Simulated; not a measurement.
TaN: single-point calculation

System: TaN (Fm-3m, 2 atoms in the cell).
Method: DFT PBE, scalar-relativistic, plane waves, PAW, spin-polarised.

The structure derives from an entry of the Crystallography Open Database.

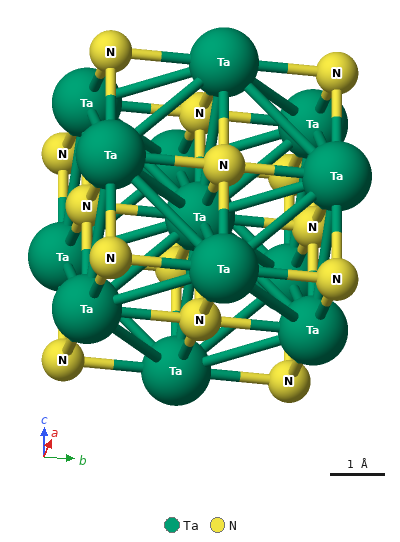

**Figure 1.** The structure as given in the input (ball-and-stick view of the cell 4 times as large as that of the calculation, set on its symmetry axes, seen at an oblique angle).

### The input
```yaml
crystal:
  lattice:
    - [0.0, 2.1790013101, 2.1790013101]
    - [2.1790013101, 0.0, 2.1790013101]
    - [2.1790013101, 2.1790013101, 0.0]
  atoms:
    - { symbol: Ta, position: [0.5, 0.5, 0.5], spin: 2.0 }
    - { symbol: "N", position: [0.0, 0.0, 0.0] }
basis:
  ecutwfc: 420
  ecutrho_ratio: 4
kpoints:
  mp_grid: { grid: [14, 14, 14] }
hamiltonian:
  xc: pbe
scf:
  occupations: { method: gaussian, width: 0.05 }
output:
  forces: true
  stress: true
  eigenvalues: true
  populations: true
magnetization:
  spin_polarized: true
```

Machine: 4 threads of AMD EPYC (Zen 5), 128 GiB of memory available, shared host.

Launched with:
```bash
dft run input.yaml --threads 4 --pin off --max-ram 9216MiB --backend cpu --events-out ev --progress --plain --runs-dir out
```

### Output
```
Engine: dft, x86_64-unknown-linux-gnu
Pseudopotentials: kind: paw
Pseudopotential: Ta, paw, valence charge 13, recommended cutoff 420 eV (normal), Ta.paw
Pseudopotential: N, paw, valence charge 5, recommended cutoff 420 eV (normal), N.paw
Functional definition: PBE
  parameter kappa = 0.804
  parameter beta = 0.06672455060314922
  exchange = pbe_x(kappa = kappa, mu = beta*pi^2/3)
  correlation = pbe_c(beta = beta)
Crystal: 2 atoms, lattice volume = 20.692 Å³
Basis set: ecut = 420 eV, 411 PW (Γ), exchange–correlation on 48×48×48 points (8 copies of the dense FFT grid, shifted against one another)
Bands: 14, of which v1, the nominal top of the filled ones, is band 9 counted from 1 (8 counted from 0)
Symmetry: 48 space group operations
Space group: Fm-3m (ITA 225), of the structure as read, at distance tolerance 2.7e-5 Å
Magnetic group: BNS 225.116 (UNI 1618), of the structure as read, at distance tolerance 2.7e-5 Å
k-points: 104 of 2744
Non-local potential: Ta, projectors of the file, l = 0: 3, l = 1: 2, l = 2: 2, l = 3: 1
Non-local potential: N, projectors of the file, l = 0: 2, l = 1: 2, l = 2: 1
PAW form: soft (Blöchl's): semilocal exchange-correlation on the pseudo side does not see the compensation charge
PAW one-centre angular grid: Ta, 590 points (default); XC on 64 Gauss nodes
PAW one-centre angular grid: N, 110 points (default); XC on 64 Gauss nodes
Initial density: superposition of atomic densities (chi_scale 0.1, normalization cell, long waves kept (reshape's long-wave potential 0.00 eV rms))
Starting moments: Σ|m| = 2 μB on 1 of 2 sites
Initial wavefunctions: pseudopotential atomic-orbital guess
Functional: x = pbe(κ = 0.804, μ = 0.2195149727645171), c = pbe(β = 0.06672455060314922)
SCF iter   1: F=—  HF=-10318.208393 eV  |F-HF|=—  |Δ(HF+E_count)|=         —  Δρ=6.89e-2 (↑6.89e-2 ↓5.59e-2)  dr2=9.10e-1  dr2_m=5.55e-1  M=0.181 μB ∫|m|=0.237 μB  β_m=0.30  ethr=3.10e-3  ⟨swp⟩=6.0  Hψ=14284  notcnv=0
Mixer restart at iter 1: flushing history
preconditioner: auto → none  [metal: Δε(μ)=0.022 eV  Ē_g=12.802 eV  σ=0.050 eV  W_gap=0.24  n_scr=8 (ndim 8)  ℏωp=25.8 eV  f_vac=0.000  D(μ)=0.71/eV (n_scr^D=0)  sad-step TF]
SCF iter   2: F=—  HF=-10317.914746 eV  |F-HF|=—  |Δ(HF+E_count)|=   2.94e-1  Δρ=4.69e-2 (↑4.69e-2 ↓3.87e-2)  dr2=2.72e-1  dr2_m=2.81e-1  M=0.156 μB ∫|m|=0.198 μB  β_m=0.56  ethr=3.10e-3  ⟨swp⟩=2.0  Hψ=5224  notcnv=0  defer=183
SCF iter   3: F=—  HF=-10317.869348 eV  |F-HF|=—  |Δ(HF+E_count)|=   4.54e-2  Δρ=1.15e-2 (↑1.15e-2 ↓9.08e-3)  dr2=1.87e-2  dr2_m=1.62e-2  M=0.033 μB ∫|m|=0.059 μB  β_m=0.59  ethr=1.51e-3  ⟨swp⟩=2.2  Hψ=4112  notcnv=0  defer=191
SCF iter   4: F=—  HF=-10317.878252 eV  |F-HF|=—  |Δ(HF+E_count)|=   8.90e-3  Δρ=1.84e-3 (↑1.12e-3 ↓1.84e-3)  dr2=4.06e-4  dr2_m=2.91e-4  M=0.006 μB ∫|m|=0.015 μB  β_m=0.77  ethr=1.04e-4  ⟨swp⟩=2.3  Hψ=4988  notcnv=0  defer=189
SCF iter   5: F=—  HF=-10317.879247 eV  |F-HF|=—  |Δ(HF+E_count)|=   9.95e-4  Δρ=3.63e-4 (↑3.63e-4 ↓3.12e-4)  dr2=1.10e-6  dr2_m=2.13e-5  M=0.002 μB ∫|m|=0.004 μB  β_m=0.88  ethr=2.26e-6  ⟨swp⟩=2.0  Hψ=4256  notcnv=0  defer=188
SCF iter   6: F=—  HF=-10317.879262 eV  |F-HF|=—  |Δ(HF+E_count)|=   1.53e-5  Δρ=9.94e-5 (↑9.94e-5 ↓2.43e-5)  dr2=1.21e-6  dr2_m=6.51e-7  M=0.000 μB ∫|m|=0.001 μB  β_m=0.93  ethr=6.13e-9  ⟨swp⟩=3.1  Hψ=5603  notcnv=0  defer=188
SCF iter   7: F=—  HF=-10317.879263 eV  |F-HF|=—  |Δ(HF+E_count)|=   3.63e-7  Δρ=1.13e-5 (↑1.13e-5 ↓7.70e-6)  dr2=2.74e-8  dr2_m=1.07e-8  M=-0.000 μB ∫|m|=0.000 μB  β_m=0.92  ethr=6.13e-9  ⟨swp⟩=1.7  Hψ=3550  notcnv=0  defer=188
SCF iter   8: F=—  HF=-10317.879263 eV  |F-HF|=—  |Δ(HF+E_count)|=   2.64e-9  Δρ=3.06e-6 (↑2.14e-6 ↓3.06e-6)  dr2=4.42e-9  dr2_m=4.98e-10  M=-0.000 μB ∫|m|=0.000 μB  β_m=0.86  ethr=1.52e-10  ⟨swp⟩=2.0  Hψ=4763  notcnv=0  defer=188
SCF iter   9: F=—  HF=-10317.879263 eV  |F-HF|=—  |Δ(HF+E_count)|=  8.88e-10  Δρ=9.42e-7 (↑9.11e-7 ↓9.42e-7)  dr2=8.78e-11  dr2_m=1.46e-10  M=-0.000 μB ∫|m|=0.000 μB  β_m=0.92  ethr=2.46e-11  ⟨swp⟩=2.4  Hψ=4571  notcnv=0  defer=188
SCF iter  10: F=-10317.879263 eV  HF=-10317.879263 eV  |F-HF|=5.46e-12  |Δ(HF+E_count)|=  9.28e-11  Δρ=2.09e-7 (↑2.09e-7 ↓1.94e-7)  dr2=7.48e-13  dr2_m=7.39e-12  M=-0.000 μB ∫|m|=0.000 μB  ethr=1.00e-12  ⟨swp⟩=4.9  Hψ=10517  notcnv=0
SCF 1 converged in 10 iterations: F = -10317.879263 eV  dr2 = 7.48e-13
  greatest PAW one-centre occupation: 0.999 electrons in one spin orbital (limit 2), on the Ta atom at site 0 (counted from 0), in its partial waves of l = 0
```

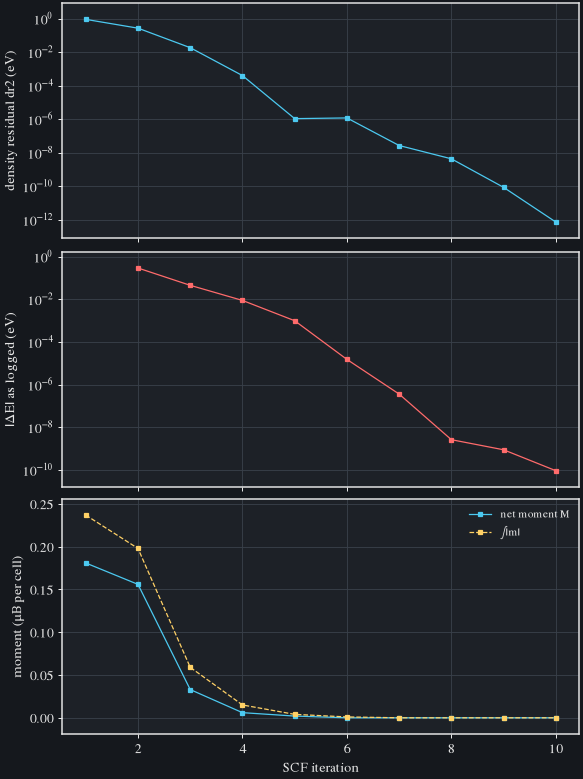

**Figure 2.** Convergence of the self-consistent field: density residual dr2, size of the energy change and magnetic moment against the SCF iteration. The residual falls almost steadily, with no more than small rises. The net moment goes from 0.2 to 0.0 μB per cell, and ∫|m| falls to zero.

```
WARN: the starting moments were not kept: the SCF closed with an absolute magnetisation of 2.3e-6 μB, where they sum to 2 μB in size (1 site). That is at most 0.1 of that sum. Measured as dr2_m measures the in/out step, that magnetisation stands 1.0e-12 eV from none, at or under the dr2_threshold of 1.0e-7 eV: it is no larger than a step whose dr2_m would equal this threshold. The system may hold no moment; this SCF shows only that its start led to no more than that. To try another start: raise the starting moments (crystal.atoms[].spin, magnetization.per_species, magnetization.initial_magnetization, or on a non-collinear deck that types none of these the spinor_matrix: blocks that start its atoms; where the total moment is fixed, keep their sum and leave initial_magnetization as it is; typed ones take the place of any that the run laid by itself, positive ones on a crystal's lanthanoids without a Hubbard term where scf.initial_density.shell_occupations: [] is typed) or, if the notice of its spin-set hold's release reads "site moments contracting" or "site moments show no strong build", lengthen the hold (scf.mixing.spin_hold: { on: { confirm: 4 } }). Each may lead to a state that holds a moment. A second SCF, from the converged charge density, with the starting moments and any scf.initial_density.shell_occupations laid on it anew, would have followed, and was not run: the deck does not ask for one (magnetization.retry_lost_moments is false, the default). To let it run, set magnetization.retry_lost_moments: true and run the deck again, where that key's refused combinations let it; where memory then withholds it, that run's warning says so.
SCF converged after 10 iterations
Magnetization: -0.0000 μB (9.0000 up, 9.0000 down)
Absolute magnetization: 0.0000 μB (∫|ρ↑−ρ↓|, with the PAW one-centre terms)
Spin contamination: 0.0000 ħ² per cell (⟨S²⟩ above its minimum at these occupations)
Per-site moments (μB) at R_I (Å): [(-7.086486019886958e-7, 0.8988380404162499), (-4.0925822642581773e-7, 0.8988380404162499)]
Free energy (F): -10317.879263 eV
Harris-Foulkes:  -10317.879263 eV  (|F-HF|=5.46e-12)
Internal energy: -10317.878206 eV  (E = F + TS)
E sigma→0 (E₀):  -10317.878734 eV
Entropy (-TS):   -0.001056 eV (-0.528 meV/atom)
Fermi energy:    22.316560 eV
--- Per-component energies (eV) ---
  E_band       = -33.661208
  E_kinetic    = 503.533432
  E_local      = -564.665910  (includes V_loc(G=0)·N_el)
  E_nonlocal   = 60.435798
  E_hartree    = 191.930255
  E_xc         = -280.878491
  E_vxc        = -283.649910  (∫ρ·V_xc dr)
  E_paw        = -8524.714012  (= ΣΔE_a)
  E_vpaw       = -133.175355  (= ΣTr[D̂ρ^β])
  E_aug_tail   = 0.000245  (compensation charges beyond the density's cutoff)
  E_ewald      = -1703.519523
  E_smearing   = -0.001056  (= −TS)
  E_closure    = 0.000000  (closes the sum)
  Σ components = -10317.879263   (vs F -10317.879263, Δ=0.00e0)
--- Forces (eV/Å), atoms counted from 1 ---
  atom   1  Ta     0.00000000    -0.00000000    -0.00000000
  atom   2  N     -0.00000000     0.00000000    -0.00000000
  max |Σ_I F_I| component: 3.65e-29 eV/Å
--- Stress (GPa, compression-positive) ---
       14.550612      -0.000000      -0.000000
       -0.000000      14.550612       0.000000
        0.000000      -0.000000      14.550612
  P = ⅓ Tr σ = 14.5506 GPa (145.506 kbar)
--- Band table (eV; the first three rows and the last of 208) ---
  k-point 0 ↑: bands = ["-47.0759", "-13.3161", "-13.3161", "-13.3161", "3.2845", "18.4486", "18.4486", "18.4486", "20.1763", "20.1763", "20.1763", "22.4388", "22.4388", "24.0897"]
  k-point 1 ↑: bands = ["-47.0727", "-13.3671", "-13.3206", "-13.3206", "3.4139", "17.7980", "18.0050", "18.0050", "20.3836", "20.3836", "20.4631", "22.9567", "22.9567", "24.4623"]
  k-point 2 ↑: bands = ["-47.0637", "-13.5075", "-13.3331", "-13.3331", "3.7831", "16.5456", "17.1451", "17.1451", "20.8595", "20.8595", "20.8600", "24.1654", "24.1654", "25.3771"]
  k-point 103 ↓: bands = ["-46.9898", "-13.9330", "-13.8241", "-13.6581", "5.1961", "14.8478", "15.4475", "15.5046", "21.3263", "22.9838", "26.0829", "26.5236", "27.2184", "32.3529"]
--- Löwdin populations: 2 sites ---
  site symbol       q [e]    m [muB]
     0     Ta     12.2179    -0.0000
     1      N      5.7063    -0.0000
  spilling = 0.004215 (of n_electrons = 18.000000)
```

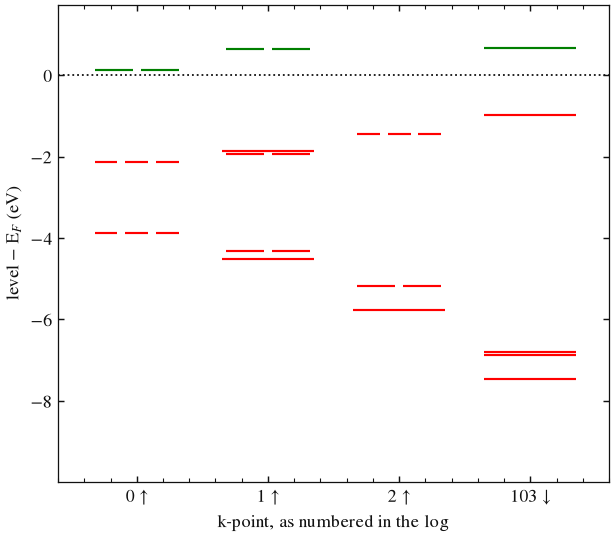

**Figure 3.** Kohn–Sham levels near the Fermi level (dotted) at the few k-points that the log prints; levels within 0.02 eV of each other stand side by side. The system is metallic on the full mesh.

### Results in brief

| quantity | value |
| --- | --- |
| outcome | converged |
| space group (tolerance 0.01 Å) | Fm-3m (225) |
| electrons treated | 18 |
| free energy | −10317.8793 eV |
| Fermi energy | 22.317 eV |
| gap on the k-point mesh | none (metallic) |
| net moment of the cell | 0.00 μB |
| integrated absolute moment | 0.00 μB |
| pressure | 14.55 GPa |
| largest force (length of the vector) | under 0.001 eV/Å |
| wall time | 1 s (CPU time 2.7 s) |
| peak memory | 0.4 GiB |

### Remarks

The program warns: some starting moments were not kept. Spin–orbit coupling is left out, which matters for Ta. The cell is under a pressure of 14.6 GPa at this level, so it is not at its equilibrium volume.
